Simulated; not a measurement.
# Run report: SnO, single-point calculation

- system: SnO (P1, 4 atoms in the cell)
- method: DFT LDA, scalar-relativistic, plane waves, PAW, no spin polarisation

The structure derives from a Materials Project entry. It belongs to a series of runs on one base structure; here: all atoms moved at random (sigma 0.03 A a component), cell strained at random (sigma 0.03). Figures and captions count atoms from 1; the log counts them from 0 in places.

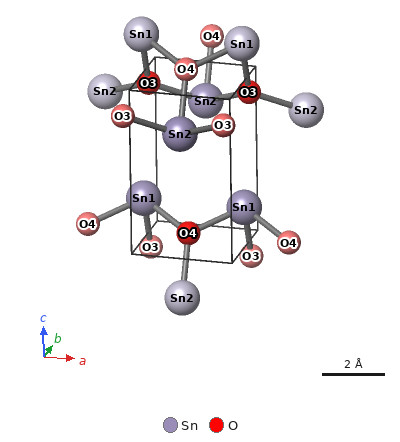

Fig. 1: The structure as given in the input (ball-and-stick view of the cell of the calculation, set on other vectors, seen slightly off an axis; neighbours outside the cell are drawn fainter; atoms are numbered from 1 in the order of the input). An atom can appear more than once, as a periodic image. Near neighbours in the periodic cell (some may lie outside the picture): Sn has 3 O at 2.08 to 2.29 Å; O has 3 Sn at 2.08 to 2.29 Å.

### Results in brief

| quantity | value |
| --- | --- |
| outcome | converged |
| space group (tolerance 0.01 Å) | P1 (1) |
| electrons treated | 40 |
| free energy | −12869.0240 eV |
| Fermi energy | 7.593 eV |
| gap on the k-point mesh | 1.15 eV |
| pressure | −7.53 GPa |
| largest force (length of the vector) | 1.943 eV/Å |
| hardware | 2 threads of Arm Neoverse V2, 24 GiB of memory available, shared host |
| wall time | 16 s (CPU time 33 s) |
| peak memory | 0.46 GiB |

### Notes

The cell is under a tension of 7.5 GPa at this level, so it is not at its equilibrium volume.

### Input
```yaml
crystal:
  lattice:
    - [3.3718188519, 0.0498377065, 0.0436296781]
    - [0.084287305, 5.6622840836, -0.1872316662]
    - [0.0549039993, -0.1393147672, 4.1691903401]
  atoms:
    - { symbol: Sn, position: [0.0041335264, 0.237973667, 0.5105599055] }
    - { symbol: Sn, position: [0.5074742532, 0.755716691, 0.0257096885] }
    - { symbol: O, position: [-0.0018497507, 0.8966100565, 0.7342035245] }
    - { symbol: O, position: [0.4902419711, 0.1096995854, 0.2295288815] }
basis:
  ecutwfc: 420
kpoints:
  mp_grid: { grid: [8, 6, 6] }
hamiltonian:
  xc: lda
scf:
  occupations: { method: gaussian, width: 0.05 }
output:
  forces: true
  stress: true
  eigenvalues: true
  write_density: true
  write_potential: true
  elf: true
  volumetric_format: npy
```

Run as:
```bash
dft run input.yaml --threads 2 --pin off --max-ram 5120MiB --backend cpu --events-out ev --progress --plain --runs-dir out
```

### Log
```
Engine: dft, aarch64-unknown-linux-gnu
Pseudopotentials: kind: paw
Pseudopotential: Sn, paw, valence charge 14, recommended cutoff 420 eV (normal), Sn.paw
Pseudopotential: O, paw, valence charge 6, recommended cutoff 420 eV (normal), O.paw
Functional definition: SPW92
  exchange = slater_x
  correlation = pw_c
Crystal: 4 atoms, lattice volume = 79.479 Å³
Basis set: ecut = 420 eV, 1563 PW (Γ)
Bands: 24, of which v1, the nominal top of the filled ones, is band 20 counted from 1 (19 counted from 0)
Symmetry: 1 space group operations
Space group: P1 (ITA 1), of the structure as read, at distance tolerance 4.3e-5 Å
k-points: 148 of 288 (time reversal used)
Non-local potential: Sn, projectors of the file, l = 0: 2, l = 1: 2, l = 2: 2, l = 3: 2
Non-local potential: O, projectors of the file, l = 0: 2, l = 1: 2, l = 2: 1
PAW form: soft (Blöchl's): semilocal exchange-correlation on the pseudo side does not see the compensation charge
PAW frozen core: Sn, regenerated for the run's functional, and the local potential with it (the file was generated under x = pbe(κ = 0.804, μ = 0.2195149727645171), c = pbe(β = 0.06672455060314922))
PAW frozen core: O, regenerated for the run's functional, and the local potential with it (the file was generated under x = pbe(κ = 0.804, μ = 0.2195149727645171), c = pbe(β = 0.06672455060314922))
PAW one-centre angular grid: Sn, 590 points (default); XC on 64 Gauss nodes
PAW one-centre angular grid: O, 110 points (default); XC on 64 Gauss nodes
Initial density: superposition of atomic densities (neutral atoms: chi_scale 0, normalization atom), corrected by the library's trained network
Initial wavefunctions: pseudopotential atomic-orbital guess
Functional: x = slater, c = lda
SCF iter   1: F=—  HF=-12869.067396 eV  |F-HF|=—  |Δ(HF+E_count)|=         —  Δρ=1.59e-2  dr2=1.99e-1  ethr=1.77e-3  ⟨swp⟩=6.2  Hψ=16400  notcnv=0
preconditioner: auto → Resta (q_TF=auto, 2.433 Å⁻¹)  ε∞=3.3  [insulator: Δε(μ)=1.035 eV  Ē_g=17.243 eV  σ=0.050 eV  W_gap=1.00  n_scr=20 (ndim 8)  ℏωp=26.3 eV  f_vac=0.000  D(μ)=0.00/eV (n_scr^D=0)  ε∞_Penn≈3.3]
SCF iter   2: F=—  HF=-12869.028015 eV  |F-HF|=—  |Δ(HF+E_count)|=   3.94e-2  Δρ=4.69e-3  dr2=1.87e-2  ethr=4.97e-4  ⟨swp⟩=2.0  Hψ=5328  notcnv=0
SCF iter   3: F=—  HF=-12869.024218 eV  |F-HF|=—  |Δ(HF+E_count)|=   3.80e-3  Δρ=1.14e-3  dr2=6.55e-4  ethr=4.67e-5  ⟨swp⟩=2.0  Hψ=4587  notcnv=0
SCF iter   4: F=—  HF=-12869.024019 eV  |F-HF|=—  |Δ(HF+E_count)|=   1.99e-4  Δρ=1.70e-4  dr2=1.56e-5  ethr=1.64e-6  ⟨swp⟩=2.0  Hψ=4748  notcnv=0
SCF iter   5: F=—  HF=-12869.024016 eV  |F-HF|=—  |Δ(HF+E_count)|=   3.10e-6  Δρ=3.91e-5  dr2=1.23e-6  ethr=3.90e-8  ⟨swp⟩=2.0  Hψ=5018  notcnv=0
SCF iter   6: F=—  HF=-12869.024016 eV  |F-HF|=—  |Δ(HF+E_count)|=   1.14e-7  Δρ=1.20e-5  dr2=1.27e-7  ethr=2.50e-10  ⟨swp⟩=12.2  Hψ=29633  notcnv=0
SCF iter   7: F=-12869.024016 eV  HF=-12869.024016 eV  |F-HF|=2.35e-10  |Δ(HF+E_count)|=   2.08e-8  Δρ=2.16e-6  dr2=3.88e-9  ethr=2.50e-10  ⟨swp⟩=9.5  Hψ=22392  notcnv=0
SCF 1 converged in 7 iterations: F = -12869.024016 eV  dr2 = 3.88e-9
  greatest PAW one-centre occupation: 0.994 electrons in one spin orbital (limit 2), on the Sn atom at site 0 (counted from 0), in its partial waves of l = 2
```

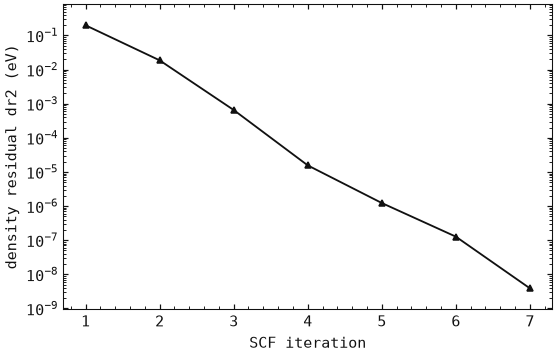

Fig. 2: Convergence of the self-consistent field: density residual dr2 against the SCF iteration. The residual falls at every step.

```
SCF converged after 7 iterations
Free energy (F): -12869.024016 eV
Harris-Foulkes:  -12869.024016 eV  (|F-HF|=2.35e-10)
Internal energy: -12869.024016 eV  (E = F + TS)
E sigma→0 (E₀):  -12869.024016 eV
Fermi energy:    7.592765 eV
--- Per-component energies (eV) ---
  E_band       = -259.455795
  E_kinetic    = 717.764473
  E_local      = -2915.249040  (includes V_loc(G=0)·N_el)
  E_nonlocal   = 44.029380
  E_hartree    = 1527.813459
  E_xc         = -900.915846
  E_vxc        = -380.796491  (∫ρ·V_xc dr)
  E_paw        = -8282.078240  (= ΣΔE_a)
  E_vpaw       = -780.836968  (= ΣTr[D̂ρ^β])
  E_aug_tail   = 0.004853  (compensation charges beyond the density's cutoff)
  E_ewald      = -3061.436697
  E_core_change = 1.043639  (= ΣΔE_core)
  E_smearing   = -0.000000  (= −TS)
  E_closure    = 0.000000  (closes the sum)
  Σ components = -12869.024016   (vs F -12869.024016, Δ=0.00e0)
--- Forces (eV/Å), atoms counted from 1 ---
  atom   1  Sn    -0.49543763    -1.10526318     0.31347459
  atom   2  Sn    -0.04257657     1.53846739    -1.18549616
  atom   3  O      0.13399148    -0.31922325     0.46531862
  atom   4  O      0.40402327    -0.11397464     0.40668757
  max |Σ_I F_I| component: 1.54e-5 eV/Å
--- Stress (GPa, compression-positive) ---
       -7.810042      -0.993516      -1.560768
       -0.993516      -7.999644       4.496847
       -1.560768       4.496847      -6.780470
  P = ⅓ Tr σ = -7.5301 GPa (-75.301 kbar)
--- Band table (eV; the first three rows and the last of 148) ---
  k-point 0: bands = ["-14.0264", "-13.7574", "-13.6831", "-13.6619", "-13.6307", "-13.5878", "-13.5798", "-13.5644", "-13.5354", "-13.5056", "-11.1940", "-9.3967", "-0.3995", "0.9682", "2.9620", "3.3644", "3.7977", "4.8827", "5.2682", "7.0191", "9.5563", "10.2569", "12.7344", "12.9519"]
  k-point 1: bands = ["-14.0163", "-13.7698", "-13.6801", "-13.6606", "-13.6332", "-13.5973", "-13.5763", "-13.5620", "-13.5389", "-13.5083", "-11.0840", "-9.4980", "-0.3620", "0.9492", "2.8377", "3.4456", "3.8904", "4.8292", "5.4695", "6.5014", "9.5495", "10.3054", "12.0140", "13.0429"]
  k-point 2: bands = ["-13.9906", "-13.8046", "-13.6738", "-13.6575", "-13.6373", "-13.6143", "-13.5689", "-13.5563", "-13.5457", "-13.5130", "-10.8067", "-9.7603", "-0.2054", "0.7098", "2.9474", "3.6304", "4.0750", "4.6925", "5.4768", "5.7414", "9.5198", "10.0824", "11.6312", "12.9545"]
  k-point 147: bands = ["-14.0877", "-13.8680", "-13.6675", "-13.6570", "-13.6097", "-13.5927", "-13.5854", "-13.5559", "-13.5247", "-13.4942", "-10.0142", "-9.4749", "-0.2543", "0.2706", "3.0091", "3.1093", "3.4617", "3.9424", "6.3345", "6.7741", "8.9367", "9.3554", "10.7881", "11.2805"]
```

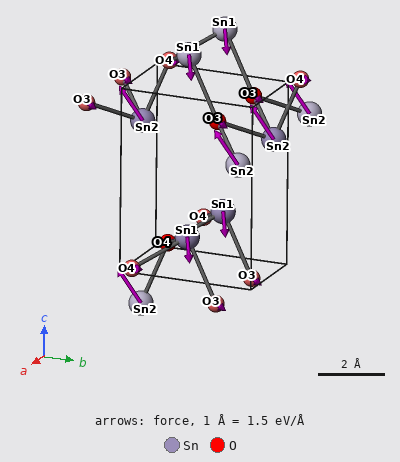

Fig. 3: Forces on the atoms as pink arrows (ball-and-stick view of the cell of the calculation, set on other vectors, seen slightly off an axis; neighbours outside the cell are drawn fainter; atoms are numbered from 1 in the order of the input). The largest act on Sn2 (1.94 eV/Å); Sn1 (1.25 eV/Å); O4 (0.58 eV/Å). The geometry is not a stationary point of this energy.

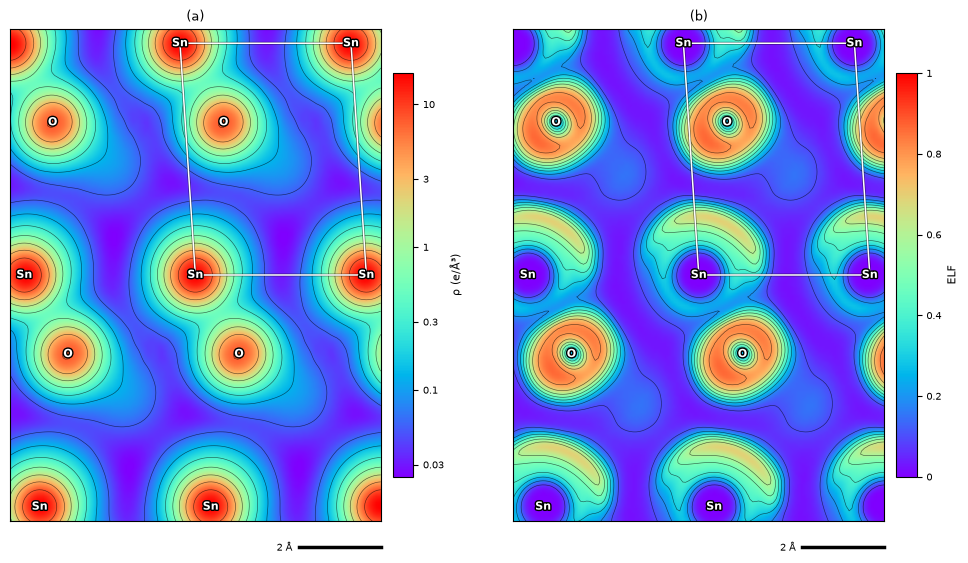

Fig. 4: (a) valence electron density; (b) ELF on the (100) plane of the conventional cell. Sn–O (2.20 Å): ρ is about 0.5 e/Å³ halfway; the ELF is about 0.25 at the midpoint. Away from the nuclei the density in this plane falls to 0.02 e/Å³ at its lowest. The fields are those of the smooth PAW valence density.

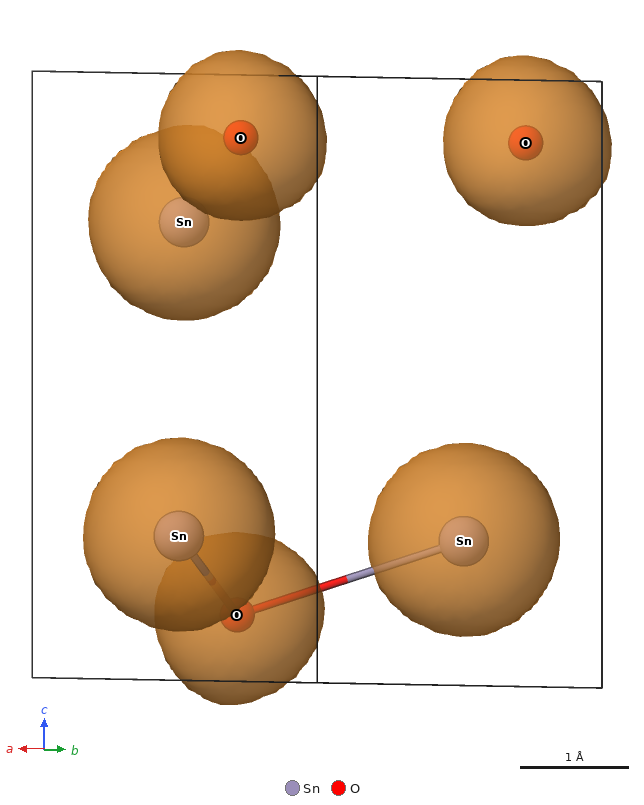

Fig. 5: Isosurface of the valence electron density at 0.8 e/Å³ (orange), seen along [110]. Sticks mark near contacts. The outline is the cell set on symmetry axes. At this value the density breaks into separate islands; it holds about 70 % of the electrons treated as valence (semicore included). It is pinched off along the Sn–O (2.08 Å), Sn–O (2.12 Å), Sn–O (2.20 Å) and Sn–O (2.29 Å) contacts. On the grid the lowest density along these lines, outside the cores, is 0.66 e/Å³ (Sn–O, 2.08 Å), 0.59 e/Å³ (Sn–O, 2.12 Å), 0.5 e/Å³ (Sn–O, 2.20 Å) and 0.43 e/Å³ (Sn–O, 2.29 Å).
